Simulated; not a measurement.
# NaCl: a line through an energy map, part 2 of 2

Aim: follow the energy of NaCl (Pm-3m, No. 221; 2 atoms in the cell) along one coordinate, strain +e along z and -e/2 along x and y, with the other held at strain +e along x and -e along y = −7.50 %.

DFT LDA, scalar-relativistic, plane waves, PAW. Earlier steps stand in the parts before.

## (8) Point (−7.50 %, 1 %)

Input file input.yaml:

```yaml
crystal:
  lattice:
    - [3.1001368947, 0.0, 0.0]
    - [0.0, 3.6055939971, 0.0]
    - [0.0, 0.0, 3.4034111562]
  atoms:
    - { symbol: Na, position: [0.0, 0.0, 0.0] }
    - { symbol: Cl, position: [0.5, 0.5, 0.5] }
basis:
  ecutwfc: 340.0
kpoints:
  mp_grid: { grid: [8, 8, 8] }
hamiltonian:
  xc: lda
scf:
  occupations: { method: gaussian, width: 0.05 }
output:
  forces: true
  stress: true
  eigenvalues: true
```

Launch:

```sh
$ dft run input.yaml --threads 1 --pin off --max-ram 2048MiB --backend cpu --events-out ev --progress --plain --runs-dir out
```

Standard output:

```text
[... 32 lines left out ...]
SCF 1 converged in 6 iterations: F = -2513.925194 eV  dr2 = 9.07e-8
SCF converged after 6 iterations
Free energy (F): -2513.925194 eV
Harris-Foulkes:  -2513.925194 eV  (|F-HF|=7.60e-8)
Internal energy: -2513.925194 eV  (E = F + TS)
E sigma→0 (E₀):  -2513.925194 eV
Fermi energy:    5.539464 eV
--- Per-component energies (eV) ---
  E_band       = -215.179631
  E_kinetic    = 283.730997
  E_local      = -1414.063734  (includes V_loc(G=0)·N_el)
  E_nonlocal   = 146.742141
  E_hartree    = 489.791707
  E_xc         = -145.158023
  E_vxc        = -172.528372  (∫ρ·V_xc dr)
  E_paw        = -869.955662  (= ΣΔE_a)
  E_vpaw       = -38.644066  (= ΣTr[D̂ρ^β])
  E_aug_tail   = 0.000341  (compensation charges beyond the density's cutoff)
  E_ewald      = -1005.344343
  E_core_change = 0.331382  (= ΣΔE_core)
  E_smearing   = -0.000000  (= −TS)
  E_closure    = -0.000000  (closes the sum)
  Σ components = -2513.925194   (vs F -2513.925194, Δ=0.00e0)
--- Forces (eV/Å), atoms counted from 1 ---
  atom   1  Na     0.00000000     0.00000000     0.00000000
  atom   2  Cl    -0.00000000     0.00000000    -0.00000000
  max |Σ_I F_I| component: 2.88e-30 eV/Å
--- Stress (GPa, compression-positive) ---
        8.894759       0.000000       0.000000
        0.000000      -5.699974       0.000000
        0.000000       0.000000      -0.906007
  P = ⅓ Tr σ = 0.7629 GPa (7.629 kbar)
--- Band table (eV; the first three rows and the last of 125) ---
  k-point 0: bands = ["-46.2946", "-18.7780", "-18.7776", "-18.7702", "-10.5156", "2.0593", "2.5780", "3.6070", "7.0644", "10.8321", "12.2536", "17.9254"]
  k-point 1: bands = ["-46.2942", "-18.7870", "-18.7772", "-18.7691", "-10.4515", "1.9808", "2.1004", "3.6392", "7.5379", "11.2971", "12.4292", "16.4497"]
  k-point 2: bands = ["-46.2933", "-18.8095", "-18.7758", "-18.7668", "-10.2897", "0.8770", "2.2029", "3.7186", "8.4321", "12.2544", "12.8250", "14.9798"]
  k-point 124: bands = ["-46.2828", "-18.8835", "-18.8101", "-18.7781", "-9.1590", "0.6560", "1.1392", "1.3122", "10.0164", "10.0335", "10.1085", "15.5168"]
```

It took 1.8 s on 1 thread of Arm Neoverse V2, shared host; peak memory 0.3 GiB.

On the map this point reads 65 meV/atom.

## (9) The run at (−7.50 %, 2 %)

Edit input.yaml of step 8 so:

```diff
@@ -2,5 +2,5 @@
   lattice:
-    - [3.1001368947, 0.0, 0.0]
-    - [0.0, 3.6055939971, 0.0]
-    - [0.0, 0.0, 3.4034111562]
+    - [3.0832883246, 0.0, 0.0]
+    - [0.0, 3.588745427, 0.0]
+    - [0.0, 0.0, 3.4371082963]
   atoms:
```

Launch:

```sh
$ dft run input.yaml --threads 1 --pin off --max-ram 2048MiB --backend cpu --events-out ev --progress --plain --runs-dir out
```

Standard output:

```text
Warning: basis.ecutwfc = 340 eV is below the records' recommended 420 eV, and the density's cutoff is lower with it unless basis.ecutrho_ratio is high enough to keep the records' density cutoff: compare with a run at a higher cutoff
Warning: RAYON_NUM_THREADS=1 ignored (pool sized by the plan → 1); use --threads N
[... 7 set-up lines as earlier in the session ...]
Crystal: 2 atoms, lattice volume = 38.032 Å³
Basis set: ecut = 340 eV, 533 PW (Γ)
Bands: 12, of which v1, the nominal top of the filled ones, is band 8 counted from 1 (7 counted from 0)
[... 2 set-up lines as earlier in the session ...]
k-points: 125 of 512
[... 10 set-up lines as earlier in the session ...]
SCF iter   1: F=—  HF=-2513.926958 eV  |F-HF|=—  |Δ(HF+E_count)|=         —  Δρ=8.22e-3  dr2=1.75e-2  ethr=1.77e-3  ⟨swp⟩=6.5  Hψ=8840  notcnv=0
preconditioner: auto → none  [insulator: Δε(μ)=2.874 eV  Ē_g=13.532 eV  σ=0.050 eV  W_gap=1.00  n_scr=6 (ndim 8)  ℏωp=17.0 eV  f_vac=0.002  D(μ)=0.00/eV (n_scr^D=0)  ε∞_Penn≈2.6]
SCF iter   2: F=—  HF=-2513.916868 eV  |F-HF|=—  |Δ(HF+E_count)|=   1.01e-2  Δρ=2.71e-3  dr2=1.83e-3  ethr=1.09e-4  ⟨swp⟩=2.0  Hψ=3843  notcnv=0
SCF iter   3: F=—  HF=-2513.916263 eV  |F-HF|=—  |Δ(HF+E_count)|=   6.05e-4  Δρ=7.49e-4  dr2=1.09e-4  ethr=1.14e-5  ⟨swp⟩=2.4  Hψ=2167  notcnv=0
SCF iter   4: F=—  HF=-2513.916238 eV  |F-HF|=—  |Δ(HF+E_count)|=   2.46e-5  Δρ=2.52e-4  dr2=3.70e-5  ethr=6.79e-7  ⟨swp⟩=2.0  Hψ=2000  notcnv=0
SCF iter   5: F=—  HF=-2513.916224 eV  |F-HF|=—  |Δ(HF+E_count)|=   1.40e-5  Δρ=2.99e-5  dr2=4.03e-7  ethr=2.31e-7  ⟨swp⟩=2.0  Hψ=1852  notcnv=0
SCF iter   6: F=-2513.916224 eV  HF=-2513.916224 eV  |F-HF|=7.58e-8  |Δ(HF+E_count)|=   4.12e-8  Δρ=1.31e-5  dr2=8.88e-8  ethr=6.25e-10  ⟨swp⟩=5.0  Hψ=6618  notcnv=0
SCF 1 converged in 6 iterations: F = -2513.916224 eV  dr2 = 8.88e-8
SCF converged after 6 iterations
Free energy (F): -2513.916224 eV
Harris-Foulkes:  -2513.916224 eV  (|F-HF|=7.58e-8)
Internal energy: -2513.916224 eV  (E = F + TS)
E sigma→0 (E₀):  -2513.916224 eV
Fermi energy:    5.568696 eV
--- Per-component energies (eV) ---
  E_band       = -215.145646
  E_kinetic    = 283.753703
  E_local      = -1414.106010  (includes V_loc(G=0)·N_el)
  E_nonlocal   = 146.744448
  E_hartree    = 489.821853
  E_xc         = -145.165556
  E_vxc        = -172.538069  (∫ρ·V_xc dr)
  E_paw        = -869.955881  (= ΣΔE_a)
  E_vpaw       = -38.643941  (= ΣTr[D̂ρ^β])
  E_aug_tail   = 0.000310  (compensation charges beyond the density's cutoff)
  E_ewald      = -1005.340472
  E_core_change = 0.331382  (= ΣΔE_core)
  E_smearing   = -0.000000  (= −TS)
  E_closure    = -0.000000  (closes the sum)
  Σ components = -2513.916224   (vs F -2513.916224, Δ=0.00e0)
--- Forces (eV/Å), atoms counted from 1 ---
  atom   1  Na     0.00000000    -0.00000000     0.00000000
  atom   2  Cl    -0.00000000    -0.00000000     0.00000000
  max |Σ_I F_I| component: 2.37e-30 eV/Å
--- Stress (GPa, compression-positive) ---
        9.598258      -0.000000       0.000000
       -0.000000      -5.333408       0.000000
        0.000000       0.000000      -1.770089
  P = ⅓ Tr σ = 0.8316 GPa (8.316 kbar)
--- Band table (eV; the first three rows and the last of 125) ---
  k-point 0: bands = ["-46.2962", "-18.7786", "-18.7781", "-18.7722", "-10.5146", "2.1014", "2.4866", "3.6791", "7.0660", "10.7777", "12.3268", "17.8371"]
  k-point 1: bands = ["-46.2959", "-18.7869", "-18.7781", "-18.7716", "-10.4537", "1.9096", "2.1394", "3.7087", "7.5505", "11.2216", "12.4873", "16.4305"]
  k-point 2: bands = ["-46.2951", "-18.8078", "-18.7769", "-18.7694", "-10.3002", "0.8403", "2.2343", "3.7817", "8.4645", "12.1604", "12.8607", "14.9991"]
  k-point 124: bands = ["-46.2840", "-18.8900", "-18.8051", "-18.7813", "-9.1491", "0.6283", "1.1842", "1.3106", "10.0228", "10.0352", "10.1206", "15.5219"]
```

Run time: 1.8 s. Hardware: 1 thread of Arm Neoverse V2, shared host; peak memory 0.3 GiB.

On the map this point reads 70 meV/atom.

## (10) The run at (−7.50 %, 3 %)

Edit input.yaml of step 9 so:

```diff
@@ -2,5 +2,5 @@
   lattice:
-    - [3.0832883246, 0.0, 0.0]
-    - [0.0, 3.588745427, 0.0]
-    - [0.0, 0.0, 3.4371082963]
+    - [3.0664397546, 0.0, 0.0]
+    - [0.0, 3.571896857, 0.0]
+    - [0.0, 0.0, 3.4708054365]
   atoms:
```

Launch:

```sh
$ dft run input.yaml --threads 1 --pin off --max-ram 2048MiB --backend cpu --events-out ev --progress --plain --runs-dir out
```

Standard output:

```text
Warning: basis.ecutwfc = 340 eV is below the records' recommended 420 eV, and the density's cutoff is lower with it unless basis.ecutrho_ratio is high enough to keep the records' density cutoff: compare with a run at a higher cutoff
Warning: RAYON_NUM_THREADS=1 ignored (pool sized by the plan → 1); use --threads N
[... 7 set-up lines as earlier in the session ...]
Crystal: 2 atoms, lattice volume = 38.016 Å³
Basis set: ecut = 340 eV, 541 PW (Γ)
Bands: 12, of which v1, the nominal top of the filled ones, is band 8 counted from 1 (7 counted from 0)
[... 2 set-up lines as earlier in the session ...]
k-points: 125 of 512
[... 10 set-up lines as earlier in the session ...]
SCF iter   1: F=—  HF=-2513.914681 eV  |F-HF|=—  |Δ(HF+E_count)|=         —  Δρ=8.20e-3  dr2=1.73e-2  ethr=1.77e-3  ⟨swp⟩=6.4  Hψ=8835  notcnv=0
preconditioner: auto → none  [insulator: Δε(μ)=2.810 eV  Ē_g=13.527 eV  σ=0.050 eV  W_gap=1.00  n_scr=6 (ndim 8)  ℏωp=17.0 eV  f_vac=0.002  D(μ)=0.00/eV (n_scr^D=0)  ε∞_Penn≈2.6]
SCF iter   2: F=—  HF=-2513.904635 eV  |F-HF|=—  |Δ(HF+E_count)|=   1.00e-2  Δρ=2.71e-3  dr2=1.86e-3  ethr=1.08e-4  ⟨swp⟩=2.0  Hψ=3842  notcnv=0
SCF iter   3: F=—  HF=-2513.904023 eV  |F-HF|=—  |Δ(HF+E_count)|=   6.12e-4  Δρ=7.57e-4  dr2=1.15e-4  ethr=1.16e-5  ⟨swp⟩=2.3  Hψ=2047  notcnv=0
SCF iter   4: F=—  HF=-2513.903996 eV  |F-HF|=—  |Δ(HF+E_count)|=   2.67e-5  Δρ=2.54e-4  dr2=3.80e-5  ethr=7.18e-7  ⟨swp⟩=2.0  Hψ=2000  notcnv=0
SCF iter   5: F=—  HF=-2513.903983 eV  |F-HF|=—  |Δ(HF+E_count)|=   1.30e-5  Δρ=3.07e-5  dr2=4.23e-7  ethr=2.38e-7  ⟨swp⟩=2.0  Hψ=1844  notcnv=0
SCF iter   6: F=-2513.903983 eV  HF=-2513.903983 eV  |F-HF|=7.85e-8  |Δ(HF+E_count)|=   4.69e-8  Δρ=1.33e-5  dr2=9.16e-8  ethr=6.25e-10  ⟨swp⟩=5.0  Hψ=6595  notcnv=0
SCF 1 converged in 6 iterations: F = -2513.903983 eV  dr2 = 9.16e-8
SCF converged after 6 iterations
Free energy (F): -2513.903983 eV
Harris-Foulkes:  -2513.903983 eV  (|F-HF|=7.85e-8)
Internal energy: -2513.903983 eV  (E = F + TS)
E sigma→0 (E₀):  -2513.903983 eV
Fermi energy:    5.598368 eV
--- Per-component energies (eV) ---
  E_band       = -215.090968
  E_kinetic    = 283.781997
  E_local      = -1414.090449  (includes V_loc(G=0)·N_el)
  E_nonlocal   = 146.747969
  E_hartree    = 489.831333
  E_xc         = -145.175107
  E_vxc        = -172.550352  (∫ρ·V_xc dr)
  E_paw        = -869.955978  (= ΣΔE_a)
  E_vpaw       = -38.643469  (= ΣTr[D̂ρ^β])
  E_aug_tail   = 0.000356  (compensation charges beyond the density's cutoff)
  E_ewald      = -1005.375486
  E_core_change = 0.331382  (= ΣΔE_core)
  E_smearing   = -0.000000  (= −TS)
  E_closure    = -0.000000  (closes the sum)
  Σ components = -2513.903983   (vs F -2513.903983, Δ=0.00e0)
--- Forces (eV/Å), atoms counted from 1 ---
  atom   1  Na     0.00000000     0.00000000     0.00000000
  atom   2  Cl     0.00000000     0.00000000     0.00000000
  max |Σ_I F_I| component: 5.72e-30 eV/Å
--- Stress (GPa, compression-positive) ---
       10.326924      -0.000000       0.000000
       -0.000000      -4.962745       0.000000
        0.000000       0.000000      -2.604935
  P = ⅓ Tr σ = 0.9197 GPa (9.197 kbar)
--- Band table (eV; the first three rows and the last of 125) ---
  k-point 0: bands = ["-46.2983", "-18.7799", "-18.7792", "-18.7750", "-10.5120", "2.1459", "2.4004", "3.7549", "7.0632", "10.7299", "12.4065", "17.7564"]
  k-point 1: bands = ["-46.2980", "-18.7871", "-18.7793", "-18.7743", "-10.4541", "1.8428", "2.1813", "3.7822", "7.5591", "11.1502", "12.5563", "16.4164"]
  k-point 2: bands = ["-46.2973", "-18.8064", "-18.7781", "-18.7723", "-10.3084", "0.8063", "2.2691", "3.8494", "8.4954", "12.0590", "12.9149", "15.0229"]
  k-point 124: bands = ["-46.2857", "-18.8973", "-18.8008", "-18.7849", "-9.1346", "0.6038", "1.2307", "1.3128", "10.0322", "10.0400", "10.1357", "15.5294"]
```

It took 1.8 s on 1 thread of Arm Neoverse V2, shared host; peak memory 0.3 GiB.

On the map this point reads 76 meV/atom.

## (11) Point (−7.50 %, 4 %)

Edit input.yaml of step 10 so:

```diff
@@ -2,5 +2,5 @@
   lattice:
-    - [3.0664397546, 0.0, 0.0]
-    - [0.0, 3.571896857, 0.0]
-    - [0.0, 0.0, 3.4708054365]
+    - [3.0495911845, 0.0, 0.0]
+    - [0.0, 3.5550482869, 0.0]
+    - [0.0, 0.0, 3.5045025766]
   atoms:
```

Launch:

```sh
$ dft run input.yaml --threads 1 --pin off --max-ram 2048MiB --backend cpu --events-out ev --progress --plain --runs-dir out
```

Standard output:

```text
[... 32 lines left out ...]
SCF 1 converged in 6 iterations: F = -2513.888441 eV  dr2 = 8.12e-8
SCF converged after 6 iterations
Free energy (F): -2513.888441 eV
Harris-Foulkes:  -2513.888441 eV  (|F-HF|=6.70e-8)
Internal energy: -2513.888441 eV  (E = F + TS)
E sigma→0 (E₀):  -2513.888441 eV
Fermi energy:    5.628395 eV
--- Per-component energies (eV) ---
  E_band       = -215.016846
  E_kinetic    = 283.816435
  E_local      = -1414.014557  (includes V_loc(G=0)·N_el)
  E_nonlocal   = 146.752008
  E_hartree    = 489.819098
  E_xc         = -145.186665
  E_vxc        = -172.565227  (∫ρ·V_xc dr)
  E_paw        = -869.956065  (= ΣΔE_a)
  E_vpaw       = -38.643327  (= ΣTr[D̂ρ^β])
  E_aug_tail   = 0.000407  (compensation charges beyond the density's cutoff)
  E_ewald      = -1005.450484
  E_core_change = 0.331382  (= ΣΔE_core)
  E_smearing   = -0.000000  (= −TS)
  E_closure    = -0.000000  (closes the sum)
  Σ components = -2513.888441   (vs F -2513.888441, Δ=0.00e0)
--- Forces (eV/Å), atoms counted from 1 ---
  atom   1  Na     0.00000000     0.00000000     0.00000000
  atom   2  Cl     0.00000000     0.00000000     0.00000000
  max |Σ_I F_I| component: 4.93e-32 eV/Å
--- Stress (GPa, compression-positive) ---
       11.082990       0.000000       0.000000
        0.000000      -4.587406       0.000000
        0.000000       0.000000      -3.417331
  P = ⅓ Tr σ = 1.0261 GPa (10.261 kbar)
--- Band table (eV; the first three rows and the last of 125) ---
  k-point 0: bands = ["-46.3012", "-18.7816", "-18.7805", "-18.7784", "-10.5079", "2.1933", "2.3195", "3.8345", "7.0560", "10.6911", "12.4927", "17.6838"]
  k-point 1: bands = ["-46.3009", "-18.7879", "-18.7812", "-18.7776", "-10.4527", "1.7799", "2.2260", "3.8596", "7.5632", "11.0857", "12.6336", "16.4068"]
  k-point 2: bands = ["-46.3003", "-18.8058", "-18.7800", "-18.7758", "-10.3143", "0.7748", "2.3073", "3.9214", "8.5242", "11.9576", "12.9804", "15.0509"]
  k-point 124: bands = ["-46.2881", "-18.9055", "-18.7973", "-18.7895", "-9.1155", "0.5824", "1.2787", "1.3187", "10.0443", "10.0480", "10.1537", "15.5392"]
```

Run time: 1.8 s. Hardware: 1 thread of Arm Neoverse V2, shared host; peak memory 0.3 GiB.

On the map this point reads 84 meV/atom.

## (12) Results

The summary covers parts 1 to 2.

| strain +e along z and -e/2 along x and y (%) | step | energy (meV/atom) | slope (meV/atom per %) | pressure (GPa) | band gap on the k-mesh (eV) |
| --- | --- | --- | --- | --- | --- |
| −4 | 3 | 69 | −5.4 | 0.74 | 3.19 |
| −3 | 4 | 65 | −3.5 | 0.70 | 3.18 |
| −2 | 5 | 62 | −1.6 | 0.68 | 3.16 |
| −1 | 6 | 62 | 0.2 | 0.69 | 3.13 |
| 0 | 7 | 63 | 1.9 | 0.71 | 3.10 |
| 1 | 8 | 65 | 3.6 | 0.76 | 3.05 |
| 2 | 9 | 70 | 5.3 | 0.83 | 3.00 |
| 3 | 10 | 76 | 7.0 | 0.92 | 2.93 |
| 4 | 11 | 84 | 8.6 | 1.03 | 2.85 |

Energies count from the relaxed crystal. Slopes come from the forces (and the stress, where the cell changes), not from differences of energies.

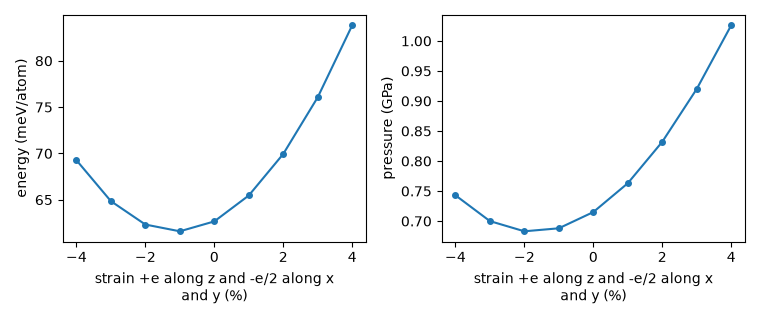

Energy and pressure along the line.

**Reading.** Along the line the energy is lowest at −1 %, 62 meV/atom from the zero. The highest point computed, at 4 %, lies 22 meV/atom above the lowest. This is one cut through a surface in two coordinates; the map's lowest point lies off it. The cutoff or the k-mesh is coarse on purpose, so the map is rough. The settings are coarse, so take the values as rough.

The gaps are Kohn-Sham values of a semilocal functional, not quasiparticle or optical gaps. Such gaps usually fall short of the measured ones.
